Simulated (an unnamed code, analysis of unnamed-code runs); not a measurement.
# How high are the jumps of point defects in LaScO₃ (Pnma)?

Aim: rank jumps of point defects in LaScO₃ (Pnma) by their barriers, and see how firm the order is.

Plane-wave DFT (PBE) in the unnamed code. For each hop both ends were relaxed and joined by a climbing-image band in a supercell, at fixed charge and with no image-charge correction. Cells with an odd electron count are spin-polarised. Left out are bands with an unsampled step, a second maximum, a lower structure on the way or a barrier under 0.03 eV, hosts that distort, and hops whose barrier moves by over a quarter on a mesh of more points; some further systems are held out of this collection. These are calculated values, not measurements.

### 1. The hops

A hop between unlike places has two barriers. The larger one, the climb from the lower place, is used for the ranking. Forward is the direction in which the atom was set to move. A move is called local where the atom goes under 2 Å and keeps its one covalent partner, or under 1.7 Å into a vacancy: alone, such a move is unlikely to carry an atom through the crystal.

```csv
hop,charge,kind,largest displacement of an atom (Å),forward (eV),backward (eV),host atoms,k-points,core time
"V_O hop, path a",+2,jump,2.72,0.48,0.48,40,the zone centre alone,9.9 min
"V_O hop, path b",+2,jump,2.59,0.56,0.43,40,"one point at (¼, ¼, ¼)",21 min
"V_O hop, path c",+2,jump,2.77,1.03,0.87,40,the zone centre alone,38 min
"V_O hop, path a",0,jump,3.03,1.51,1.51,40,the zone centre alone,8.9 min
"V_O hop, path b",0,jump,2.86,1.49,1.81,40,"one point at (¼, ¼, ¼)",21 min
"V_O hop, path c",0,jump,2.95,1.79,2.04,40,the zone centre alone,48 min
```

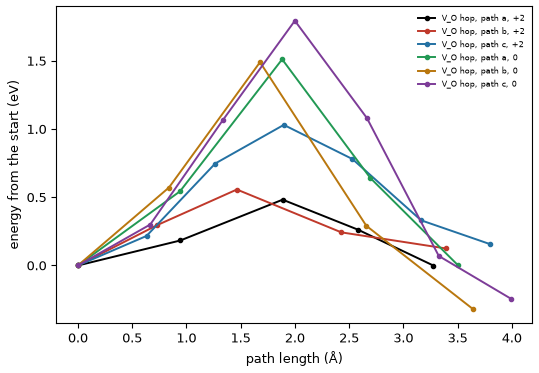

Energy along the bands.

### 2. The surroundings of the moving atom

For the atom that moves farthest (on an interstitialcy path it can be the one pushed off its site), the atoms within 15 % of the nearest distance describe the place that it leaves and the one that it passes.

```csv
hop,charge,at the start,at the top,larger barrier (eV)
"V_O hop, path a",+2,2 Sc at 2.07 to 2.15 Å,1 Sc at 1.96 Å,0.48
"V_O hop, path b",+2,2 Sc at 2.05 to 2.18 Å,1 Sc at 1.97 Å,0.56
"V_O hop, path c",+2,2 Sc at 2.10 to 2.18 Å,1 Sc at 1.95 Å,1.03
"V_O hop, path a",0,2 Sc at 2.12 Å and 1 La at 2.42 Å,1 Sc at 1.93 Å,1.51
"V_O hop, path b",0,2 Sc at 2.09 to 2.15 Å and 1 La at 2.38 Å,1 Sc at 1.95 Å,1.81
"V_O hop, path c",0,2 Sc at 2.12 Å and 1 La at 2.41 Å,1 Sc at 1.92 Å,2.04
```

### 3. Results

```json
{
 "larger barrier, V_O hop, path a, charge plus 2": "0.48 eV",
 "larger barrier, V_O hop, path b, charge plus 2": "0.56 eV",
 "larger barrier, V_O hop, path c, charge plus 2": "1.03 eV",
 "larger barrier, V_O hop, path a, charge 0": "1.51 eV",
 "larger barrier, V_O hop, path b, charge 0": "1.81 eV",
 "larger barrier, V_O hop, path c, charge 0": "2.04 eV"
}
```

In words: Of the jumps kept, the larger barrier is lowest for V_O hop, path a at charge +2 (0.48 eV) and highest for V_O hop, path c at charge 0 (2.04 eV). With an assumed prefactor of 1e13 per second, one uphill hop a second along one path needs about 190 K for V_O hop, path a (+2) and 790 K for V_O hop, path c (0). Of the paths run at two charges, V_O hop, path b changes most, by the larger barrier: 0.56 eV at +2 and 1.81 eV at 0. Whether the added carriers are bound to the defect, and whether each charge is stable, wasn't tested. The sampling wasn't checked. The rows differ in cell or k-points. These are barriers of single jumps: diffusion also needs the defects, whose formation energies aren't counted here, and a chain of jumps that crosses the crystal. Other paths weren't searched, and for 2 of the 6 hops the top wasn't tested as a first-order saddle. Periodic copies stand 8.2 Å apart or more.

Wall times in the study that this comes from, which may hold more runs than are used here (unnamed code, PBE, cutoff 420 eV), on shared hosts:

| run | formula | atoms | charge | k-mesh | hardware | runs | wall time |
| --- | --- | --- | --- | --- | --- | --- | --- |
| cell relaxation | LaScO3 | 20 | 0 | 5×4×5 | 4 threads of Arm Neoverse V1 | 2 | 98 s to 1.7 min each |
| relaxation of atoms | La8Sc8O23 | 39 | 0 to +2 | 1×1×1 | 4 threads of Arm Neoverse V1 | 8 | 15 to 47 s each |
| nudged elastic band | La8Sc8O23 | 39 | 0 to +2 | 1×1×1 | 4 threads of Arm Neoverse V1 | 6 | 1.7 to 4.1 min each |
| saddle search | La8Sc8O23 | 39 | 0 to +2 | 1×1×1 | 4 threads of Arm Neoverse V1 | 2 | 2.7 to 6.6 min each |
| SCF | La8Sc8O23 | 39 | 0 | 1×1×1 | 4 threads of Arm Neoverse V1 | 1 | 12 s |
| nudged elastic band (altered settings) | La8Sc8O23 | 39 | 0 | 1×1×1 | 4 threads of Arm Neoverse V1 | 1 | 4.6 min |
| cell relaxation | LaScO3 | 20 | 0 | 5×4×5 | 4 threads of Arm Neoverse N1 | 1 | 2.7 min |
| relaxation of atoms | La8Sc8O23 | 39 | 0 to +2 | 1×1×1 | 4 threads of Arm Neoverse N1 | 4 | 28 to 36 s each |
| nudged elastic band | La8Sc8O23 | 39 | 0 to +2 | 1×1×1 | 4 threads of Arm Neoverse N1 | 2 | 8.6 to 11 min each |
| SCF | La8Sc8O23 | 39 | +2 | 1×1×1 | 4 threads of Arm Neoverse N1 | 1 | 9.4 s |
| saddle search | La8Sc8O23 | 39 | 0 to +2 | 1×1×1 | 4 threads of Arm Neoverse N1 | 2 | 2.5 to 4.1 min each |

[Logs are printed without paths, hosts, clocks, repeated set-up lines and the standing remarks that a program may print on its own settings, such as how far it seeks lower states.]

[Hosts, paths, dates, database ids (printed as entryN), source tags and the programs' standing remarks are cut or masked in the printed files.]
